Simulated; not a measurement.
# SrZrO₃: states at the band edges and the Seebeck coefficient

SrZrO₃, tetragonal, space group P4/mbm (No. 127), a = 5.740 Å and c = 4.169 Å. Bands from the unnamed code (r²SCAN, 8 × 8 × 10 k-points) were interpolated to a fine mesh. The Boltzmann equation is solved for rigid bands with a constant relaxation time τ. The cell was relaxed with PBEsol.

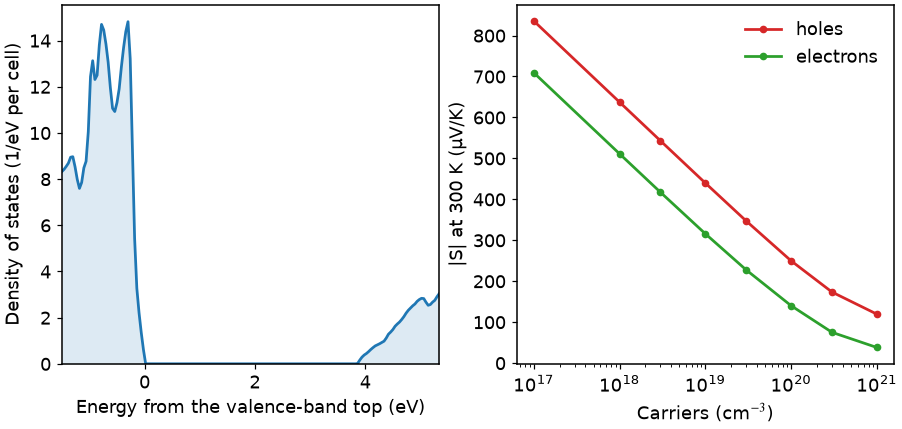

The computed gap is 3.87 eV; gaps from r²SCAN are as a rule too small. Within 0.3 eV of the edges of the gap the cell has 1.7 states below and 0.13 above, both spins counted. Where an edge holds more states, the same number of carriers leaves the Fermi level further out of the band, so |S| is larger for holes: 250 against 140 µV/K for electrons at 10²⁰ cm⁻³. The bands have no spin–orbit coupling, which in a crystal with Zr shifts and splits the band edges somewhat. The structure is taken as given: this run doesn't tell whether it is the form that the compound takes at room conditions.

Measured cost of this study's runs, whether or not they are used above (unnamed code, r2SCAN, SrZrO3, 10 atoms, k-mesh 4×4×6, cutoff 600 eV), all on 4 threads of Arm Neoverse V1, shared host:

| run | dense mesh | wall time |
| --- | --- | --- |
| SCF | – | 11 s |
| SCF, dense-mesh levels and bands, from a saved state | 8×8×10 | 38 s |
| SCF and states at listed k-points, from a saved state | – | 46 s |

Each time is that of one step. Some steps read the files of earlier runs, which need not all be listed here.
